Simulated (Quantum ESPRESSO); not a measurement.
# Does MnSe want to be a ferromagnet?

MnSe, cubic, space group Fm3̄m (No. 225), a = 5.440 Å. The total spin moment was held at a series of values (the cell holds 2 atoms), calculated in Quantum ESPRESSO with the PBEsol+U functional (a plane-wave cutoff of 544 eV and 8 × 8 × 8 k-points), with U = 4 eV on Mn d. The second plot shows the slope dE/dM, which is the magnetic field needed to hold each moment (1 meV/μB is 17.3 T). Energies count from the state without a moment.

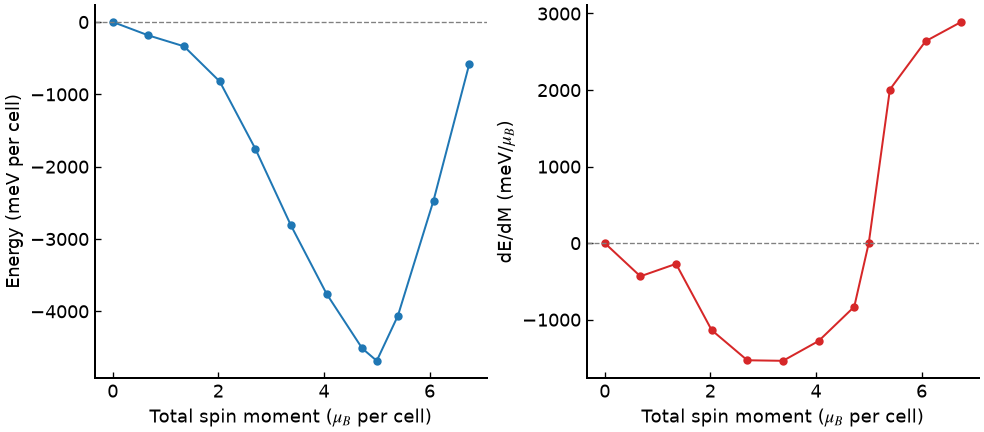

The curve falls from the start: without spin the crystal is unstable towards a moment. A run with a free moment settles at 5.00 μB per cell, where the slope vanishes. The lowest point of the curve is 4690 meV below the state without spin. Holding 6.75 μB would take about 50000 T, far more than any laboratory magnet gives. Only uniform moments are compared here, while the real crystal is an antiferromagnet below about 130 K (arXiv:1410.6562).

Wall times in the study that this comes from, which may hold more runs than are used here (Quantum ESPRESSO's pw.x, SCF, PBEsol+U, spin-polarised, MnSe, 2 atoms, k-mesh 8×8×8, cutoff 544.2 eV): 12 runs, 15 to 23 s each, on 2 MPI ranks of Arm Neoverse V1, shared host.

[This study's Quantum ESPRESSO runs used version 7.5.]
